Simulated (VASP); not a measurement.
# Structure of MnS

MnS, cubic, space group Fm3̄m (No. 225), a = 5.022 Å. The picture shows the structure after relaxing cell and atoms with PBE with D3(BJ) dispersion in VASP.

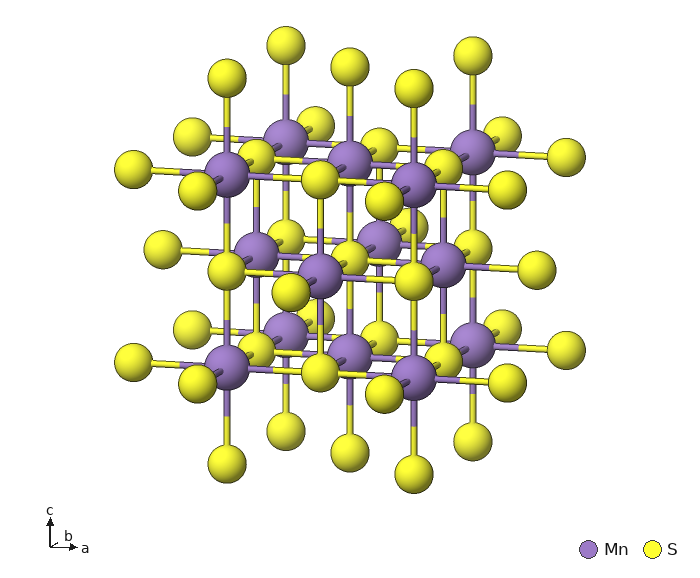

Atoms beyond the cell are drawn where they complete the neighbours of those inside.

Each Mn has six S neighbours, 2.51 Å away, at the corners of a regular octahedron. The MnS₆ octahedra share edges and corners with one another. Each S is bound to six Mn. Taken together, the bonds run through the whole crystal in three dimensions.

The conventional cell holds 4 formula units in 126.7 Å³, which makes a density of 4.56 g/cm³. The relaxed cell's volume is 10.4 % smaller than the measured one.

Cost of the run (VASP, cell relaxation, PBE+D3(BJ), spin-polarised, MnS, 2 atoms, k-mesh 7×7×7, cutoff 520 eV): 69 s of wall time on 2 MPI ranks of Intel Xeon Platinum 8259CL at 2.50GHz (Skylake/Cascade Lake), shared host.
